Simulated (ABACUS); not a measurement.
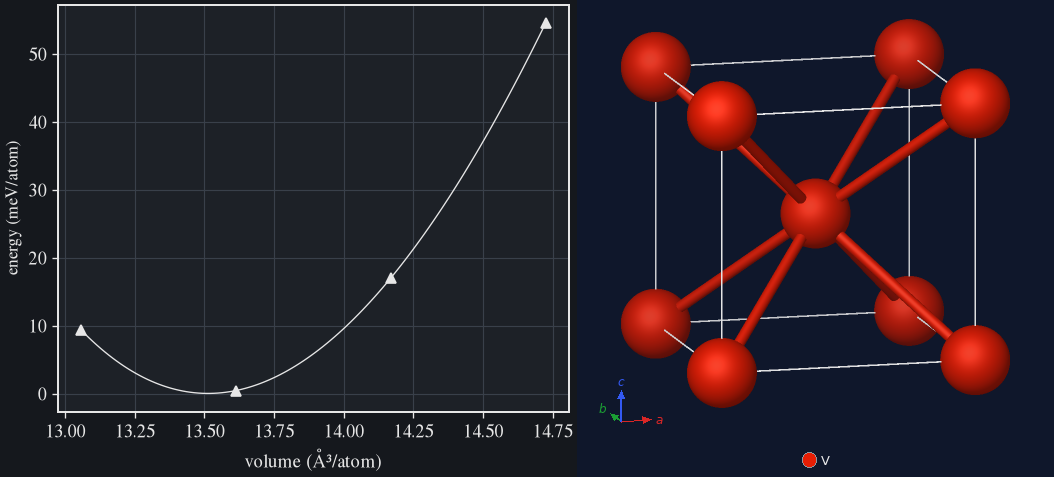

Plotted: energy against volume for V, space group Im-3m (No. 229). The conventional cell is drawn beside the plot.

The given structure:
```
V
1.0
    -1.51435    1.51435    1.51435
     1.51435   -1.51435    1.51435
     1.51435    1.51435   -1.51435
V
1
Direct
  0.00000 0.00000 0.00000
```

Calculation (ABACUS 3.10.1): DFT in plane waves or numerical atomic orbitals with pseudopotentials, collinear spins; energies at scaled volumes of the given cell, shape and fractions fixed, counted from the fit's minimum, third-order Birch-Murnaghan fit. Level: PBE, collinear spin.

- k mesh: 11×11×11
- occupations: Fermi–Dirac
- smearing width: 0.05 eV
- potentials: SPMS ONCV 1.0 PBE
- wave cutoff: 1361 eV
- density cutoff: 5442 eV
- program settings: basis DZP

What equilibrium volume and bulk modulus follow from the curve?

Answer. A third-order Birch–Murnaghan fit gives V0 = 13.51 Å³/atom, B0 = 184 GPa and B′ = 3.8.

Keep in mind: home made orbitals.

Cost: 5 timed runs behind this (PBE equation of state) needed 9.1 to 42 s of wall time each (median 10 s), on 4 MPI ranks of AMD EPYC 7R43 (Zen 3). Launch command: `OMP_NUM_THREADS=1 mpirun -np 4 abacus > log`. The hosts were shared with other jobs.
